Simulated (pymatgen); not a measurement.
# Simulated X-ray powder pattern of MnPSe₃

MnPSe₃ is trigonal, space group R3̄ (No. 148). What is shown is a simulation from the crystal structure: Co Kα₁ radiation (1.7890 Å), from 10° to 45°, kinematic theory, the atoms at rest. Lines under 0.5 % of the strongest are left out.

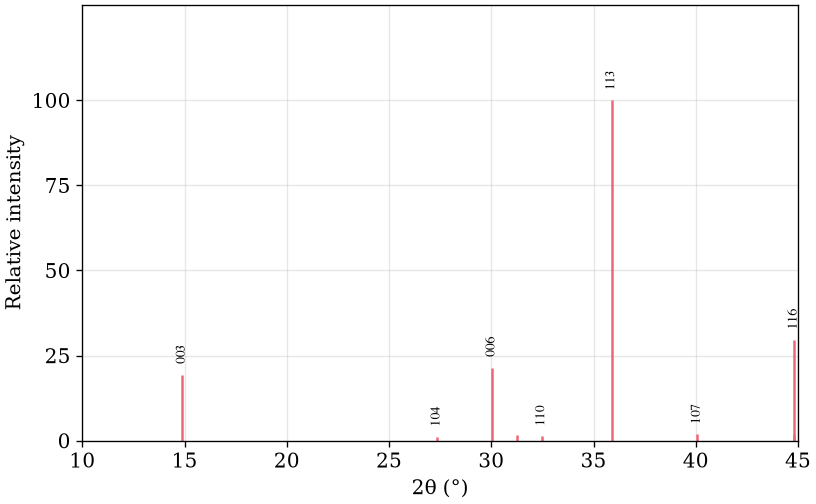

**What d belongs to the highest line, at 2θ = 35.89°?** d = λ / (2 sin θ) = 1.7890 / (2 × sin 17.945°) = 2.903 Å; the planes are (113).

**(110) stands at 32.47° and (006) at 30.03°. What are a and c of this trigonal cell?** (110) gives a = d√(4(h² + hk + k²)/3) = 3.200 × 2.000 = 6.40 Å; (006) gives c = 6d = 6 × 3.453 = 20.72 Å.

**Where would the line at 44.81° stand with Cu Kα radiation (1.54184 Å)?** The spacing stays at 2.347 Å, so sin θ = 1.54184 / (2 × 2.347) = 0.3285 and 2θ = 38.4°.

Run time: 1.3 s on 1 thread of Arm Neoverse V2, shared host (pymatgen, X-ray powder pattern, MnPSe3).
